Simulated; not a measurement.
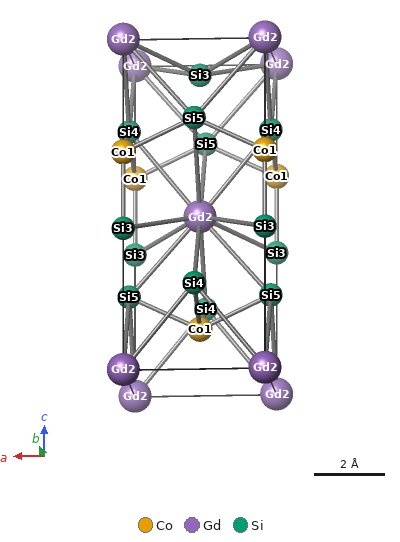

*The structure as given in the input (ball-and-stick view of the cell 2 times as large as that of the calculation, set on its symmetry axes, seen at an oblique angle; atoms are numbered from 1 in the order of the input). An atom can appear more than once, as a periodic image.*

## Run report: GdCoSi₃, geometry relaxation (part 1 of 3)

The run: geometry relaxation of GdCoSi₃ (I4mm, 5 atoms in the cell). Method and program: DFT PBEsol, scalar-relativistic, plane waves, PAW, spin-polarised.

The structure derives from a Materials Project entry. Figures and captions count atoms from 1; the log counts them from 0 in places.

## Input
```yaml
crystal:
  lattice:
    - [-2.04261286, 2.04261286, 4.83420587]
    - [2.04261286, -2.04261286, 4.83420587]
    - [2.04261286, 2.04261286, -4.83420587]
  atoms:
    - { symbol: Co, position: [0.661177, 0.661177, 0.0] }
    - { symbol: Gd, position: [0.002441, 0.002441, 0.0], spin: 7.58 }
    - { symbol: Si, position: [0.429784, 0.429784, 0.0] }
    - { symbol: Si, position: [0.261799, 0.761799, 0.5] }
    - { symbol: Si, position: [0.761799, 0.261799, 0.5] }
basis:
  ecutwfc: 420
kpoints:
  mp_grid: { grid: [10, 10, 10] }
hamiltonian:
  xc: pbesol
scf:
  occupations: { method: gaussian, width: 0.05 }
  lower_state_search: "off"
output:
  forces: true
  stress: true
  eigenvalues: true
  populations: true
  hubbard: { sites: [{ species: Gd, l: f }] }
magnetization:
  spin_polarized: true
relax:
  adjacent_minimum: "off"
  f_tol: 0.005
  max_steps: 80
  cell: { stress_tol: 0.05 }
```

Hardware: 8 threads of Arm Neoverse V2, 24 GiB of memory available, shared host.

Launched with:
```bash
dft run input.yaml --threads 8 --pin off --max-ram 14336MiB --backend cpu --events-out ev --progress --plain --runs-dir out
```

## Output
```
Gd: projections on atomic orbitals take those of the free atom [Kr 4d10] 4f7 5s2 5p6 5d1 6s2, of charge +0.00 (hamiltonian.pseudopotentials.projection_atoms); the dataset's partial waves leave at most 2.5e-4 of an orbital's norm unspanned inside its sphere
Engine: dft, aarch64-unknown-linux-gnu
Pseudopotentials: kind: paw
Pseudopotential: Co, paw, valence charge 17, recommended cutoff 420 eV (normal), Co.paw
Pseudopotential: Gd, paw, valence charge 18, recommended cutoff 420 eV (normal), Gd.paw
Pseudopotential: Si, paw, valence charge 4, recommended cutoff 420 eV (normal), Si.paw
Functional definition: PBEsol
  exchange = pbesol_x
  correlation = pbesol_c
Crystal: 5 atoms, lattice volume = 80.678 Å³
Basis set: ecut = 420 eV, 1589 PW (Γ), exchange–correlation on 80×80×80 points (8 copies of the dense FFT grid, shifted against one another)
Bands: 33, of which v1, the nominal top of the filled ones, is band 24 counted from 1 (23 counted from 0)
Symmetry: 8 space group operations
Space group: I4mm (ITA 107), of the structure as read, at distance tolerance 4.3e-5 Å
Magnetic group: BNS 107.227 (UNI 887), of the structure as read, at distance tolerance 4.3e-5 Å
k-points: 102 of 1000 (time reversal used)
Non-local potential: Co, projectors of the file, l = 0: 3, l = 1: 2, l = 2: 3, l = 3: 1
Non-local potential: Gd, projectors of the file, l = 0: 3, l = 1: 2, l = 2: 2, l = 3: 3
Non-local potential: Si, projectors of the file, l = 0: 2, l = 1: 2, l = 2: 2
PAW form: soft (Blöchl's): semilocal exchange-correlation on the pseudo side does not see the compensation charge
PAW frozen core: Co, regenerated for the run's functional, and the local potential with it (the file was generated under x = pbe(κ = 0.804, μ = 0.2195149727645171), c = pbe(β = 0.06672455060314922))
PAW frozen core: Gd, regenerated for the run's functional, and the local potential with it (the file was generated under x = pbe(κ = 0.804, μ = 0.2195149727645171), c = pbe(β = 0.06672455060314922))
PAW frozen core: Si, regenerated for the run's functional, and the local potential with it (the file was generated under x = pbe(κ = 0.804, μ = 0.2195149727645171), c = pbe(β = 0.06672455060314922))
PAW one-centre angular grid: Co, 590 points (default); XC on 64 Gauss nodes
PAW one-centre angular grid: Gd, 590 points (default); XC on 64 Gauss nodes
PAW one-centre angular grid: Si, 110 points (default); XC on 64 Gauss nodes
Initial density: superposition of atomic densities (chi_scale 0.1, normalization cell, long waves kept (reshape's long-wave potential 0.00 eV rms))
Starting moments: Σ|m| = 7.58 μB on 1 of 5 sites
Initial wavefunctions: pseudopotential atomic-orbital guess
Functional: x = pbesol(κ = 0.804, μ = 0.12345679012345678), c = pbesol(β = 0.046)
SCF iter   1: F=—  HF=-16187.360740 eV  |F-HF|=—  |Δ(HF+E_count)|=         —  Δρ=1.65e-1 (↑1.47e-1 ↓1.65e-1)  dr2=4.47e0  dr2_m=1.63e1  M=6.947 μB ∫|m|=7.339 μB  β_m=1.00  ethr=3.10e-3  ⟨swp⟩=6.3  Hψ=28916  notcnv=0
preconditioner: auto → Kerker (q_TF=auto, 2.493 Å⁻¹)  [metal: Δε(μ)=0.022 eV  Ē_g=8.476 eV  σ=0.050 eV  W_gap=0.24  n_scr=22 (ndim 8)  ℏωp=25.1 eV  f_vac=0.000  D(μ)=2.27/eV (n_scr^D=14)]
spin=Collinear: Kerker preconditioning applied to the charge; magnetization (m = ρ↑ − ρ↓) channel mixes plain (no charge-response kernel on spin).
SCF iter   2: F=—  HF=-16184.761968 eV  |F-HF|=—  |Δ(HF+E_count)|=    2.60e0  Δρ=3.88e-2 (↑3.88e-2 ↓3.84e-2)  dr2=5.24e0  dr2_m=1.24e-1  M=6.777 μB ∫|m|=7.141 μB  β_m=0.30  ethr=3.10e-3  ⟨swp⟩=2.7  Hψ=14867  notcnv=0  defer=509
SCF iter   3: F=—  HF=-16187.228743 eV  |F-HF|=—  |Δ(HF+E_count)|=    2.47e0  Δρ=1.92e-2 (↑1.49e-2 ↓1.92e-2)  dr2=8.64e-1  dr2_m=4.04e-2  M=6.767 μB ∫|m|=7.092 μB  β_m=0.30  ethr=3.10e-3  ⟨swp⟩=2.1  Hψ=10799  notcnv=0  defer=513
SCF iter   4: F=—  HF=-16188.245363 eV  |F-HF|=—  |Δ(HF+E_count)|=    1.02e0  Δρ=1.79e-2 (↑8.68e-3 ↓1.79e-2)  dr2=3.75e-1  dr2_m=8.06e-2  M=6.869 μB ∫|m|=7.195 μB  β_m=1.00  ethr=1.84e-3  ⟨swp⟩=2.8  Hψ=13011  notcnv=0  defer=461
SCF iter   5: F=—  HF=-16188.600045 eV  |F-HF|=—  |Δ(HF+E_count)|=   3.55e-1  Δρ=4.76e-3 (↑4.76e-3 ↓4.07e-3)  dr2=8.11e-2  dr2_m=2.48e-4  M=6.845 μB ∫|m|=7.146 μB  β_m=0.30  ethr=7.98e-4  ⟨swp⟩=2.0  Hψ=9702  notcnv=0  defer=466
SCF iter   6: F=—  HF=-16188.941806 eV  |F-HF|=—  |Δ(HF+E_count)|=   3.42e-1  Δρ=4.11e-3 (↑1.16e-3 ↓4.11e-3)  dr2=1.19e-2  dr2_m=3.31e-3  M=6.795 μB ∫|m|=7.097 μB  β_m=0.30  ethr=1.73e-4  ⟨swp⟩=2.6  Hψ=11668  notcnv=0  defer=467
SCF iter   7: F=—  HF=-16189.120450 eV  |F-HF|=—  |Δ(HF+E_count)|=   1.79e-1  Δρ=3.32e-3 (↑2.52e-3 ↓3.32e-3)  dr2=2.02e-2  dr2_m=1.01e-3  M=6.813 μB ∫|m|=7.110 μB  β_m=1.00  ethr=2.54e-5  ⟨swp⟩=2.5  Hψ=12712  notcnv=0  defer=466
SCF iter   8: F=—  HF=-16189.208754 eV  |F-HF|=—  |Δ(HF+E_count)|=   8.83e-2  Δρ=1.69e-3 (↑1.63e-3 ↓1.69e-3)  dr2=6.83e-3  dr2_m=2.69e-4  M=6.819 μB ∫|m|=7.110 μB  β_m=1.00  ethr=2.54e-5  ⟨swp⟩=2.0  Hψ=9305  notcnv=0  defer=466
SCF iter   9: F=—  HF=-16189.244640 eV  |F-HF|=—  |Δ(HF+E_count)|=   3.59e-2  Δρ=8.93e-4 (↑8.03e-4 ↓8.93e-4)  dr2=1.49e-3  dr2_m=7.91e-5  M=6.825 μB ∫|m|=7.115 μB  β_m=1.00  ethr=1.45e-5  ⟨swp⟩=2.0  Hψ=11089  notcnv=0  defer=466
SCF iter  10: F=—  HF=-16189.264577 eV  |F-HF|=—  |Δ(HF+E_count)|=   1.99e-2  Δρ=8.77e-4 (↑8.34e-4 ↓8.77e-4)  dr2=1.99e-3  dr2_m=1.16e-5  M=6.829 μB ∫|m|=7.118 μB  β_m=1.00  ethr=3.16e-6  ⟨swp⟩=2.0  Hψ=10300  notcnv=0  defer=466
SCF iter  11: F=—  HF=-16189.275165 eV  |F-HF|=—  |Δ(HF+E_count)|=   1.06e-2  Δρ=1.84e-4 (↑1.84e-4 ↓1.50e-4)  dr2=7.59e-5  dr2_m=1.82e-6  M=6.830 μB ∫|m|=7.118 μB  β_m=0.30  ethr=3.16e-6  ⟨swp⟩=2.3  Hψ=10981  notcnv=0  defer=466
Mixer restart at iter 11: flushing history
spin-set hold released at iteration 11 (site moments contracting): the magnetisation degrees of freedom join the quasi-Newton model from the next iteration; the mixer history was flushed
SCF iter  12: F=—  HF=-16189.280742 eV  |F-HF|=—  |Δ(HF+E_count)|=   5.58e-3  Δρ=1.60e-4 (↑1.46e-4 ↓1.60e-4)  dr2=7.26e-5  dr2_m=2.49e-6  M=6.831 μB ∫|m|=7.119 μB  β_m=0.65  ethr=1.62e-7  ⟨swp⟩=2.0  Hψ=9623  notcnv=0  defer=466
SCF iter  13: F=—  HF=-16189.286399 eV  |F-HF|=—  |Δ(HF+E_count)|=   5.66e-3  Δρ=3.32e-4 (↑2.41e-4 ↓3.32e-4)  dr2=2.16e-4  dr2_m=2.96e-6  M=6.836 μB ∫|m|=7.121 μB  β_m=0.65  ethr=1.54e-7  ⟨swp⟩=2.0  Hψ=11173  notcnv=0  defer=466
SCF iter  14: F=—  HF=-16189.286422 eV  |F-HF|=—  |Δ(HF+E_count)|=   2.33e-5  Δρ=5.51e-4 (↑5.51e-4 ↓5.06e-4)  dr2=6.92e-4  dr2_m=6.59e-7  M=6.834 μB ∫|m|=7.120 μB  β_m=0.47  ethr=1.54e-7  ⟨swp⟩=2.0  Hψ=11090  notcnv=0  defer=466  recentre
SCF iter  15: F=—  HF=-16189.286375 eV  |F-HF|=—  |Δ(HF+E_count)|=   4.74e-5  Δρ=1.50e-4 (↑8.97e-5 ↓1.50e-4)  dr2=3.21e-5  dr2_m=1.54e-6  M=6.834 μB ∫|m|=7.120 μB  β_m=0.40  ethr=1.54e-7  ⟨swp⟩=2.0  Hψ=11120  notcnv=0  defer=466
SCF iter  16: F=—  HF=-16189.286371 eV  |F-HF|=—  |Δ(HF+E_count)|=   4.39e-6  Δρ=3.72e-5 (↑3.72e-5 ↓2.67e-5)  dr2=2.63e-6  dr2_m=4.17e-7  M=6.834 μB ∫|m|=7.120 μB  β_m=0.48  ethr=6.83e-8  ⟨swp⟩=1.8  Hψ=7575  notcnv=0  defer=466
SCF iter  17: F=—  HF=-16189.286370 eV  |F-HF|=—  |Δ(HF+E_count)|=   2.41e-7  Δρ=3.77e-5 (↑1.11e-5 ↓3.77e-5)  dr2=7.74e-7  dr2_m=3.44e-7  M=6.834 μB ∫|m|=7.120 μB  β_m=0.74  ethr=5.59e-9  ⟨swp⟩=2.2  Hψ=9883  notcnv=0  defer=466
SCF iter  18: F=—  HF=-16189.286371 eV  |F-HF|=—  |Δ(HF+E_count)|=   4.39e-7  Δρ=1.26e-5 (↑1.26e-5 ↓5.36e-6)  dr2=1.72e-7  dr2_m=2.13e-8  M=6.834 μB ∫|m|=7.119 μB  β_m=0.87  ethr=1.65e-9  ⟨swp⟩=2.0  Hψ=9782  notcnv=0  defer=466
iter 19 did not close the SCF: its close was put off until two iterations running show no level that it waits for move by more than its bar (scf_convergence_deferred on its scf_iter line)
SCF iter  19: F=-16189.286371 eV  HF=-16189.286371 eV  |F-HF|=3.31e-8  |Δ(HF+E_count)|=   6.65e-9  Δρ=5.82e-6 (↑5.82e-6 ↓1.81e-6)  dr2=3.50e-8  dr2_m=3.53e-9  M=6.834 μB ∫|m|=7.119 μB  β_m=0.94  ethr=2.13e-10  ⟨swp⟩=10.6  Hψ=26784  notcnv=0
iter 20 did not close the SCF: its close was put off until two iterations running show no level that it waits for move by more than its bar (scf_convergence_deferred on its scf_iter line)
SCF iter  20: F=-16189.286371 eV  HF=-16189.286371 eV  |F-HF|=2.06e-8  |Δ(HF+E_count)|=  6.91e-11  Δρ=3.37e-6 (↑2.44e-6 ↓3.37e-6)  dr2=2.15e-8  dr2_m=1.71e-10  M=6.834 μB ∫|m|=7.119 μB  β_m=0.85  ethr=7.45e-11  ⟨swp⟩=2.0  Hψ=18778  notcnv=0
SCF iter  21: F=-16189.286371 eV  HF=-16189.286371 eV  |F-HF|=1.76e-9  |Δ(HF+E_count)|=   1.28e-9  Δρ=1.07e-6 (↑6.20e-7 ↓1.07e-6)  dr2=1.71e-9  dr2_m=3.87e-11  M=6.834 μB ∫|m|=7.119 μB  ethr=4.57e-11  ⟨swp⟩=1.9  Hψ=14721  notcnv=0
SCF 1 converged in 21 iterations: F = -16189.286371 eV  dr2 = 1.71e-9
  greatest PAW one-centre occupation: 1.000 electrons in one spin orbital (limit 2), on the Co atom at site 0 (counted from 0), in its partial waves of l = 1
relax step   1: F+E_penalty+E_count = -16189.28637078 eV  Δ(F+E_penalty+E_count) = +0.000e0 eV  max|allowed force component| = 1.122e-1 eV/Å  Δτ_max = 0.0000 Å  P = -5.983 GPa  Ω = 80.678 Å³  (21 SCF iters, dr2 threshold 1.00e-7 eV, accepted)
Crystal: 5 atoms, lattice volume = 77.066 Å³
Basis set: ecut = 420 eV, 1475 PW (Γ), exchange–correlation on 80×80×80 points (8 copies of the dense FFT grid, shifted against one another)
Initial density: handed on by an earlier stage of this run
Starting moments: Σ|m| = 7.58 μB on 1 of 5 sites; this step starts from the density that it was given
Initial wavefunctions: those handed on with the density
iter 1 solved again at ethr=8.79e-5 eV; its pass at ethr=3.10e-3 eV (dr2=4.13e-2 eV) is discarded
```

The PBEsol cell relaxation behind this (5 atoms in its input) took 74 s (wall time) on 8 threads of Arm Neoverse V2. The machine was shared, so the time is rough. The program was a development build.
